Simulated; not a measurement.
# Density of states of HgSe

HgSe in the cubic space group F4̄3m; a = 6.078 Å. A PBE calculation with spin–orbit coupling by the program (a plane-wave cutoff of 420 eV and 8 × 8 × 8 k-points); the density of states was taken on 14 × 14 × 14 k-points. The curves are smoothed (Gaussian, σ = 0.23 eV). Zero is the Fermi level. Much of the empty weight without a curve is what the projection leaves unassigned; the run counts them as Hg 6p, though other empty shells have a part in them.

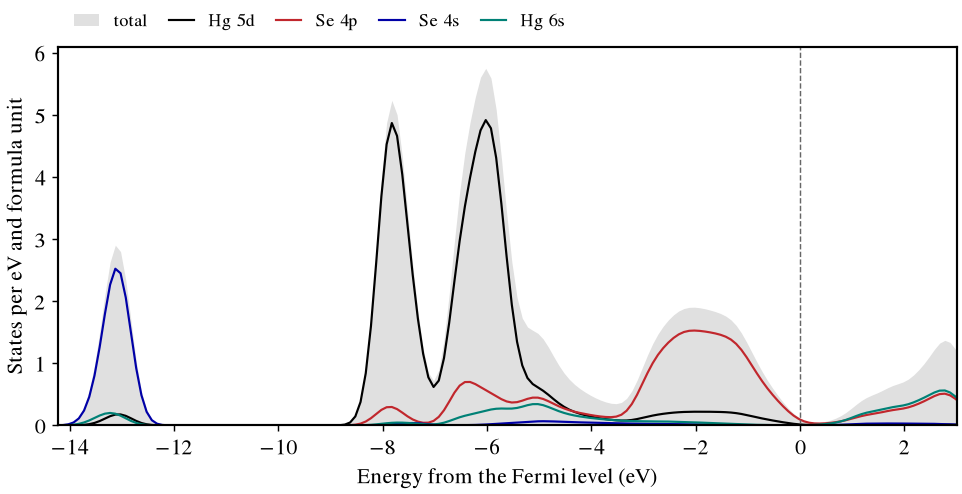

At the Fermi level the density of states is 0.12 states per eV and formula unit, mostly Se 4p (83 %) with Hg 5d (13 %). That is read off the smoothed curve; the run's unsmoothed value, 0.039, hangs more on the mesh. The highest peak of filled states in the plot, at about −6.0 eV, is mainly Hg 5d (86 %).

PBE puts filled localised shells such as Hg 5d too close to the Fermi level. Counted by oxidation states this would be a semiconductor: PBE makes gaps too small and may have closed this one.

Measured cost: 52 s on 2 threads of Arm Neoverse V2, shared host (SCF, bands and DOS, PBE, spin-orbit, HgSe, 2 atoms, k-mesh 8×8×8, cutoff 420 eV, dense mesh 14×14×14).
